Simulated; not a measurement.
System: WS₂, space group R3m (No. 160).

Starting cell:
```xyz
3
Lattice="1.5859 0.9156 6.2375 -1.5859 0.9156 6.2375 0.0000 -1.8312 6.2375" Properties=species:S:1:pos:R:3 pbc="T T T"
W     0.0000    0.0000    0.0125
S     0.0000    0.0000    4.6885
S     0.0000    0.0000    7.8120
```

How it was computed, with an electronic-structure code: Born effective charges by linear response at the zone centre, in units of the proton charge, Cartesian axes of the given cell; DFT, PBE, plane waves, PAW. Level: PBE, no spin polarisation.

| setting | value |
| --- | --- |
| periodic directions | 3 |
| potentials | PAW |
| wave cutoff | 420 eV |
| k mesh | 8×8×8 |

Describe the result: the mean Born effective charge of each atom. The cases: W; S 1; S 2.

The largest in size is that of W, −0.50 e, and the charges add up to 0.00 e. The diagonal components of each atom differ by at most 0.10 e. The Born charge xx, in e, is −0.533 for W, 0.272 for S 1 and 0.261 for S 2. The Born charge zz, in e, is −0.432 for W, 0.247 for S 1 and 0.184 for S 2.

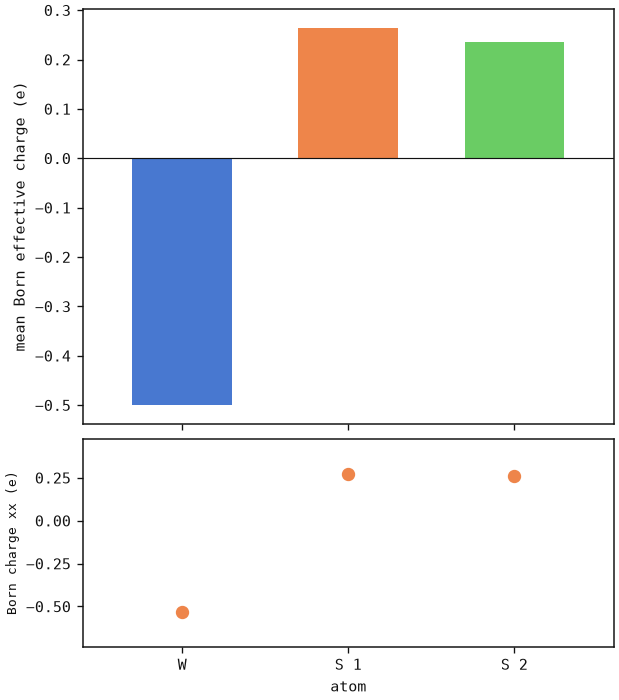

Cost: the run behind this (3 atoms in its input) took 2.9 min of wall time on 2 threads of Arm Neoverse N1, with a peak memory of 1 GiB. Command: `dft run input.yaml --threads 2 --pin off --max-ram 2211MiB --backend cpu --events-out ev --progress --plain --runs-dir out`. The host was shared, so the time is rough. The program was a development build.
